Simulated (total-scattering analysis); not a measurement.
# Partial pair functions of liquid Co₄₈Ni₁₈Cr₃₃

The sample is liquid Co₄₈Ni₁₈Cr₃₃ at 2320 K, 600 atoms in a periodic box. The method: classical molecular dynamics, 2NN MEAM potential (Wang, Kwon, Kim and Lee, npj Comput. Mater. 9, 60 (2023)). The density is 7.87 g/cm³, the mean pressure 9.9 GPa. All curves are averages over 8.4 ps. How it was made: 600 atoms placed at random at 7.27 g/cm³, melted at 2940 K for 8 ps, cooled at 100 K/ps. Whether it lies above its melting point isn't tested.

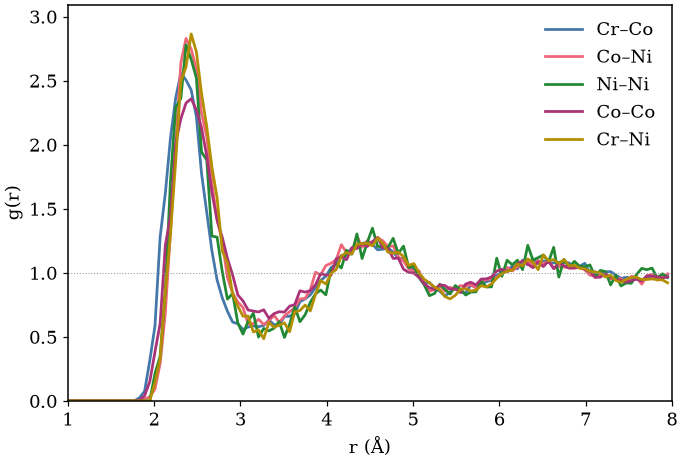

Cr–Cr is not drawn, to keep the plot readable.

## Questions

1. How far apart are the nearest Cr–Co neighbours?
2. Up to what distance does the first shell of Co around Cr reach?
3. Each Cr has 4.92 Co neighbours in that shell. The sample holds 33.3 % Cr and 48.5 % Co atoms. How many Cr surround each Co?

## Answers

1. 2.33 Å, where the Cr–Co curve has its first maximum.
2. To the first minimum, 3.08 Å.
3. 4.92 × 33.3/48.5 = 3.38, since both counts are of the same pairs.

Run time: 2.8 min on 1 thread of Intel Xeon Platinum 8259CL at 2.50GHz (Skylake/Cascade Lake), shared host (LAMMPS, dynamics of 14693 steps in all, Cr200Co291Ni109, 600 atoms).
